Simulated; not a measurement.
# Run report: Sr, single-point calculation

The run: single-point calculation of Sr (slab, 3 atoms in the cell). Method and program: DFT PBE, scalar-relativistic, plane waves, PAW, no spin polarisation.

The structure derives from an entry of the Crystallography Open Database. It belongs to a series of runs on one base structure; here: clean surface. Figures and captions count atoms from 1; the log counts them from 0 in places.

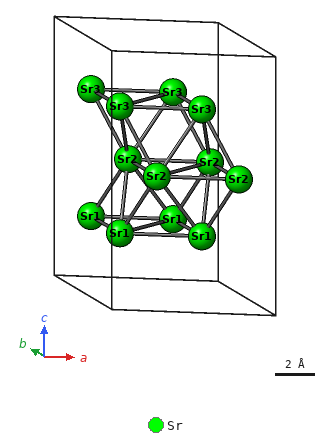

**Figure 1.** The structure as given in the input (ball-and-stick view of the 2 × 2 repeat of the cell, with the vacuum cut short, seen slightly off an axis; atoms are numbered from 1 in the order of the input). Near neighbours in the crystal (not all of them lie inside the picture): Sr has 9 Sr at 4.18 to 4.31 Å; Sr has 12 Sr at 4.18 to 4.31 Å.

## Input file
```yaml
crystal:
  lattice:
    - [4.31000022, 0.0, 0.0]
    - [-2.15500011, 3.73256968, 0.0]
    - [0.0, 0.0, 24.049999856]
  atoms:
    - { symbol: Sr, position: [0.3333333334, 0.6666666667, 0.3534303555] }
    - { symbol: Sr, position: [0.6666666666, 0.3333333334, 0.4940710625] }
    - { symbol: Sr, position: [0.3333333334, 0.6666666667, 0.6339017768] }
basis:
  ecutwfc: 420
  fft_grid_basis: typed
kpoints:
  mp_grid: { grid: [30, 30, 1] }
hamiltonian:
  xc: pbe
scf:
  occupations: { method: gaussian, width: 0.1 }
output:
  forces: true
  eigenvalues: true
  band_densities:
    - { e_range: [-2.1, -1.3] }
    - { e_range: [-1.3, -0.7] }
    - { e_range: [-0.7, -0.35] }
    - { e_range: [-0.35, 0.0] }
    - { e_range: [0.0, 0.3] }
    - { e_range: [0.3, 0.65] }
    - { e_range: [0.65, 1.25] }
  band_residual_tolerance: 1.0e-05
  write_potential: true
  elf: true
  write_density: true
  volumetric_format: npy
efield:
  axis: 3
  dipole_correction: true
  ramp_width: 0.04
checkpoint:
  read: start.run
  write: ck
  compress: false
  write_wavefunctions: false
  write_every: 100000
```

Command:
```bash
dft run input.yaml --threads 4 --pin off --max-ram 8192MiB --backend cpu --events-out ev --progress --plain --runs-dir out
```

## Log
```
Engine: dft, x86_64-unknown-linux-gnu
Pseudopotentials: kind: paw
Pseudopotential: Sr, paw, valence charge 10, recommended cutoff 420 eV (normal), Sr.paw
Functional definition: PBE
  parameter kappa = 0.804
  parameter beta = 0.06672455060314922
  exchange = pbe_x(kappa = kappa, mu = beta*pi^2/3)
  correlation = pbe_c(beta = beta)
Crystal: 3 atoms, lattice volume = 386.901 Å³
Basis set: ecut = 420 eV, 7527 PW (Γ), exchange–correlation on 60×60×324 points (8 copies of the dense FFT grid, shifted against one another)
Bands: 19, of which v1, the nominal top of the filled ones, is band 15 counted from 1 (14 counted from 0)
Symmetry: 6 space group operations
Space group: P3m1 (ITA 156), of the structure as read, at distance tolerance 7.3e-5 Å
k-points: 91 of 900 (time reversal used)
Non-local potential: Sr, projectors of the file, l = 0: 3, l = 1: 2, l = 2: 2
PAW form: soft (Blöchl's): semilocal exchange-correlation on the pseudo side does not see the compensation charge
PAW one-centre angular grid: Sr, 110 points (default); XC on 64 Gauss nodes
Initial density: read from a saved state, or passed on in memory by an earlier SCF of this step, an earlier step, the calling program or the single point that the run made first
Stability of the state it starts from, as read at its close in the unpolarized treatment: not read negative (Ritz values of 1 − χ₀K, real part plus size of imaginary part, from 0.94 to 0.97, by its mixing steps under the symmetry group of the SCF that read it)
Initial wavefunctions: pseudopotential atomic-orbital guess
Functional: x = pbe(κ = 0.804, μ = 0.2195149727645171), c = pbe(β = 0.06672455060314922)
iter 1 solved again at ethr=2.99e-6 eV; its pass at ethr=3.10e-3 eV (dr2=8.97e-4 eV) is discarded
SCF iter   1: F=—  HF=-10631.996692 eV  |F-HF|=—  |Δ(HF+E_count)|=         —  Δρ=1.71e-4  dr2=4.85e-4  ethr=2.99e-6  p=0.000 e·Å  D=9.29e-5 V/Å  ΔV_dip=-0.00 eV  dr2_dipole=3.71e-6  V_vac-E_F(+/−)=2.48/2.48 eV  ⟨swp⟩=3.9  Hψ=17981  notcnv=0
efield: sawtooth ramp at fractional position 0.9800 (handed on by an earlier solve), width 0.0400; the density the first Hamiltonian is built on has a dipole p = 0.000 e·Å; the dipole correction subtracts the counter field D = 9.29e-5 V/Å, which shifts the + side's vacuum level by -0.00 eV against the − side's; the planar-averaged density in the ramp window peaks in size at 7.0e-7 e/Å³
preconditioner: auto → LDOS  [metal: Δε(μ)=0.015 eV  Ē_g=1.803 eV  σ=0.100 eV  W_gap=0.09  n_scr=42 (ndim 8)  ℏωp=4.6 eV  f_vac=0.500  D(μ)=3.02/eV (n_scr^D=8)  β→1.0]
SCF iter   2: F=—  HF=-10631.996629 eV  |F-HF|=—  |Δ(HF+E_count)|=   6.35e-5  Δρ=5.46e-5  dr2=3.67e-5  ethr=1.62e-6  p=0.000 e·Å  D=1.11e-4 V/Å  ΔV_dip=-0.00 eV  dr2_dipole=5.75e-7  V_vac-E_F(+/−)=2.50/2.50 eV  ⟨swp⟩=1.8  Hψ=1929  notcnv=0
SCF iter   3: F=—  HF=-10631.996447 eV  |F-HF|=—  |Δ(HF+E_count)|=   1.82e-4  Δρ=2.05e-5  dr2=1.61e-5  ethr=1.22e-7  p=0.000 e·Å  D=1.09e-4 V/Å  ΔV_dip=-0.00 eV  dr2_dipole=4.37e-7  V_vac-E_F(+/−)=2.50/2.50 eV  ⟨swp⟩=2.0  Hψ=1916  notcnv=0
SCF iter   4: F=—  HF=-10631.996447 eV  |F-HF|=—  |Δ(HF+E_count)|=   2.47e-7  Δρ=5.51e-6  dr2=5.93e-7  ethr=5.38e-8  p=0.000 e·Å  D=1.19e-4 V/Å  ΔV_dip=-0.00 eV  dr2_dipole=3.37e-8  V_vac-E_F(+/−)=2.51/2.51 eV  ⟨swp⟩=1.8  Hψ=1884  notcnv=0
SCF iter   5: F=—  HF=-10631.996447 eV  |F-HF|=—  |Δ(HF+E_count)|=   1.04e-7  Δρ=3.31e-6  dr2=1.39e-7  ethr=3.33e-10  p=0.000 e·Å  D=1.20e-4 V/Å  ΔV_dip=-0.00 eV  dr2_dipole=1.10e-8  V_vac-E_F(+/−)=2.51/2.51 eV  ⟨swp⟩=20.6  Hψ=19013  notcnv=0
SCF iter   6: F=-10631.996447 eV  HF=-10631.996447 eV  |F-HF|=6.31e-9  |Δ(HF+E_count)|=   2.50e-9  Δρ=1.36e-6  dr2=1.21e-8  ethr=3.33e-10  p=0.000 e·Å  D=1.23e-4 V/Å  ΔV_dip=-0.00 eV  dr2_dipole=9.54e-10  V_vac-E_F(+/−)=2.51/2.51 eV  ⟨swp⟩=15.3  Hψ=14899  notcnv=0
SCF 1 converged in 6 iterations: F = -10631.996447 eV  dr2 = 1.21e-8
  greatest PAW one-centre occupation: 0.988 electrons in one spin orbital (limit 2), on the Sr atom at site 2 (counted from 0), in its partial waves of l = 0
```

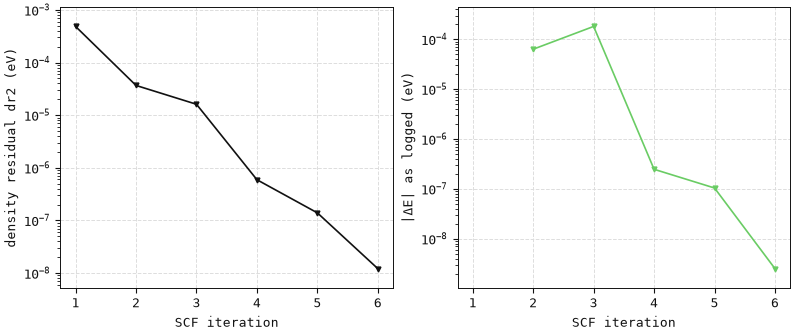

**Figure 2.** Convergence of the self-consistent field: density residual dr2 and size of the energy change against the SCF iteration. The residual falls at every step.

```
NSCF: frozen V_eff on 91 k-points
efield: sawtooth ramp at fractional position 0.9800 (kept from the solve that this one continues, or follows in the run), width 0.0400; the density the first Hamiltonian is built on has a dipole p = 0.000 e·Å; the dipole correction subtracts the counter field D = 1.23e-4 V/Å, which shifts the + side's vacuum level by -0.00 eV against the − side's; the planar-averaged density in the ramp window peaks in size at 8.9e-7 e/Å³
WARN: The output density's exchange-correlation potential varies sharply where the density is thin. Do not read a vacuum level from v_tot or v_xc, or from such a field of the output density. On a cell that repeats whose density bears no net charge and no dipole along the vacuum's axis use v_es (v_loc + v_h of the components); under efield.dipole_correction with no amplitude use v_es + v_field, which holds any external_charges[].barrier, or the levels of the report's work_function block, which leave it out; under a non-zero efield.amplitude the vacuum is tilted and has no level; on a cell that repeats and bears such a dipole with no correction it is tilted too, and efield.dipole_correction with no amplitude gives each side of its ramp a level where efield: is served; in a cell that repeats whose density bears a net charge (total_charge, or a fill off its count) it is curved and has none; of a slab under crystal.periodic whose density bears no net charge use v_es, which has a level on each side, short of where the two are joined; of another it falls or rises all the way out and has none; of a slab beside external_charges read slab_vacuum_level instead, which it has where they leave it neutral. The grid or the basis barely resolves most such structure, and the values can differ between equally converged runs; as a rule a tighter scf.convergence.dr2_threshold does not remove it. Where the density itself ripples (under the LDA too) a higher basis.ecutwfc lessens it. The files hold the spikes' plane waves up to the density's cutoff. Files: v_tot_of_output_density and the like, and their columns of v_z.tsv (output.write_potential); v_xc_of_output_density and the like, and their columns of v_comp_z.tsv (output.write_potential_components). Measured: with its Gaussian average of σ = 0.25 Å subtracted twice, the exchange-correlation potential is over 0.1 eV at 8224 of the grid points where the equally averaged density (valence and model cores) is under 1e-3 e/Å³, and 0.841 eV at the most among them, at an averaged density of 9.4e-8 e/Å³. The input density's (outcome.potential() and, of a run that writes arrays, v_tot and v_xc) is over 0.1 eV, so measured, at 24 points of its own thin density, 0.133 eV at the most. See output.write_potential in the manual, Limitations
SCF converged after 6 iterations
Free energy (F): -10631.996447 eV
Harris-Foulkes:  -10631.996447 eV  (|F-HF|=6.31e-9)
Internal energy: -10631.981413 eV  (E = F + TS)
E sigma→0 (E₀):  -10631.988930 eV
Entropy (-TS):   -0.015033 eV (-5.011 meV/atom)
Fermi energy:    0.869368 eV
Dipole field:    D = 0.000093 V/Å  (p = 0.000198 e·Å, saw-weighted, corrected)
Work function:   Φ+ = 2.5089 eV   Φ− = 2.5112 eV
Levels:          The Fermi level and band energies are counted from a zero that moves with the ramp; work functions are not
--- Per-component energies (eV) ---
  E_band       = -542.140483
  E_kinetic    = 722.826140
  E_local      = -9528.195261  (includes V_loc(G=0)·N_el)
  E_nonlocal   = 608.991674
  E_hartree    = 4126.400322
  E_xc         = -512.674903
  E_vxc        = -476.392268  (∫ρ·V_xc dr)
  E_paw        = -8084.190618  (= ΣΔE_a)
  E_vpaw       = -122.173604  (= ΣTr[D̂ρ^β])
  E_aug_tail   = -0.000004  (compensation charges beyond the density's cutoff)
  E_efield     = 0.000000  (sawtooth field / dipole correction)
  E_vefield    = 0.000415  (∫n·V_field dr)
  E_ewald      = 2034.861236
  E_smearing   = -0.015033  (= −TS)
  E_closure    = 0.000000  (closes the sum)
  Σ components = -10631.996447   (vs F -10631.996447, Δ=0.00e0)
--- Forces (eV/Å), atoms counted from 1 ---
  atom   1  Sr     0.00000000    -0.00000000     0.00958568
  atom   2  Sr     0.00000000     0.00000000    -0.01592245
  atom   3  Sr    -0.00000000    -0.00000000     0.00634271
  max |Σ_I F_I| component: 5.94e-6 eV/Å
--- Band table (eV; the first three rows and the last of 91) ---
  k-point 0: bands = ["-36.1511", "-36.1440", "-35.7191", "-18.2048", "-18.1912", "-18.0279", "-18.0279", "-18.0213", "-18.0213", "-17.7265", "-17.6266", "-17.6266", "-2.6294", "-1.9187", "-0.8740", "0.9189", "1.2225", "1.9066", "2.7918"]
  k-point 1: bands = ["-36.1510", "-36.1439", "-35.7190", "-18.2045", "-18.1910", "-18.0294", "-18.0283", "-18.0228", "-18.0216", "-17.7264", "-17.6281", "-17.6270", "-2.6139", "-1.9035", "-0.8589", "0.9215", "1.2284", "1.9098", "2.7783"]
  k-point 2: bands = ["-36.1507", "-36.1437", "-35.7188", "-18.2036", "-18.1906", "-18.0339", "-18.0293", "-18.0273", "-18.0227", "-17.7259", "-17.6324", "-17.6280", "-2.5677", "-1.8583", "-0.8138", "0.9292", "1.2457", "1.9195", "2.7257"]
  k-point 90: bands = ["-36.1421", "-36.1350", "-35.7101", "-18.1775", "-18.1700", "-18.1245", "-18.1209", "-18.1163", "-18.1143", "-17.7194", "-17.7179", "-17.7129", "0.5688", "0.6911", "0.7256", "0.8826", "1.1734", "1.2986", "1.7222"]
--- Band densities, each state counted as filled ---
  window                                       electrons  max residual (eV)  cut levels
  e_range: [-2.1, -1.3]                         1.455556             3.5e-9           0
  e_range: [-1.3, -0.7]                         1.520000             3.5e-9           0
  e_range: [-0.7, -0.35]                        1.073333             3.5e-9           0
  e_range: [-0.35, 0]                           0.746667             6.4e-9           0
  e_range: [0, 0.3]                             2.953333             1.9e-6           0
  e_range: [0.3, 0.65]                          3.064444             2.0e-6           0
  e_range: [0.65, 1.25]                         2.808889             2.0e-6           0
```

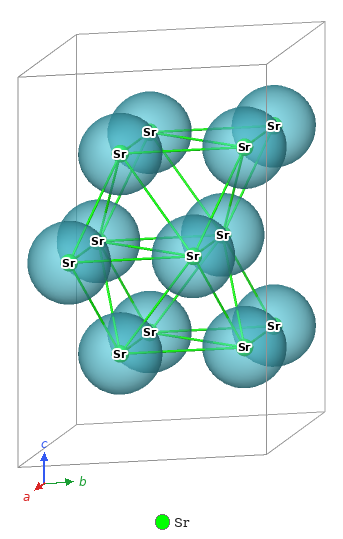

**Figure 3.** Isosurface of the valence pseudo-density at 0.1 e/Å³ (cyan), seen slightly off an axis. Sticks mark near contacts. At this value the density breaks into separate islands; it holds about 80 % of the electrons treated as valence (semicore included). It is pinched off along the Sr–Sr (4.18 Å) and Sr–Sr (4.31 Å) contacts. On the grid the lowest density along these lines, outside the cores, is 0.04 e/Å³ (Sr–Sr, 4.18 Å) and 0.04 e/Å³ (Sr–Sr, 4.31 Å). In a PAW calculation such maps are meaningful between the atoms, not at the nuclei.

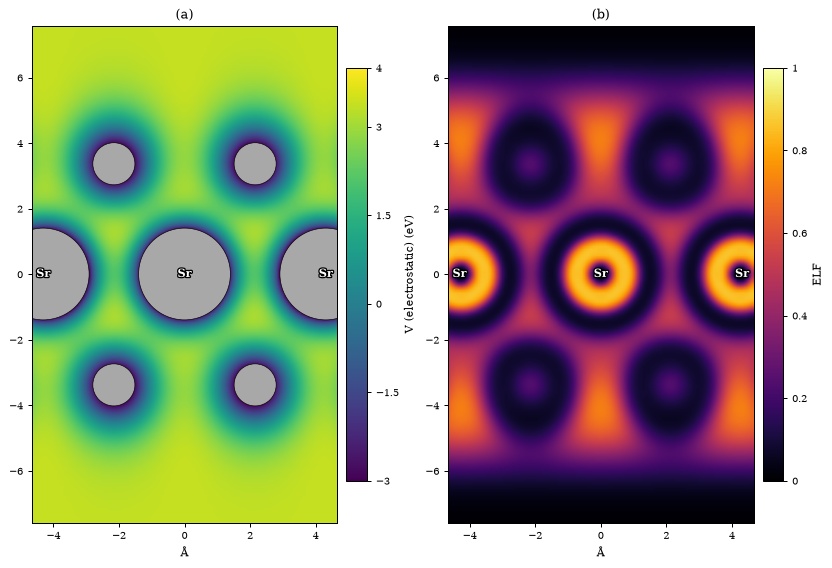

**Figure 4.** (a) electrostatic potential (local pseudopotential plus Hartree) felt by an electron; (b) ELF on the (100) plane of the calculation cell, a cut from vacuum to vacuum. Grey discs, where drawn, cover atomic cores. Atoms in the plane: Sr. Sr–Sr (4.31 Å): the ELF is about 0.35 at the midpoint, as expected for metallic bonding. The strong features right at Sr lie inside the PAW spheres (semicore, d or f shells) and say nothing about bonding.

## Results in brief

- outcome: converged
- electrons treated: 30
- free energy: −10631.9964 eV
- work function, top face: 2.51 eV
- work function, bottom face: 2.51 eV
- Fermi energy: 0.869 eV
- gap on the k-point mesh: none (metallic)
- work function (upper face): 2.51 eV
- largest force (length of the vector): 0.016 eV/Å
- hardware: 4 threads of Intel Xeon @ 2.50GHz (Skylake/Cascade Lake), 128 GiB of memory available, shared host
- wall time: 38 s (CPU time 2.5 min)
- peak memory: 1.2 GiB

## Notes

The program warns: the exchange-correlation potential is rough where the density is thin.
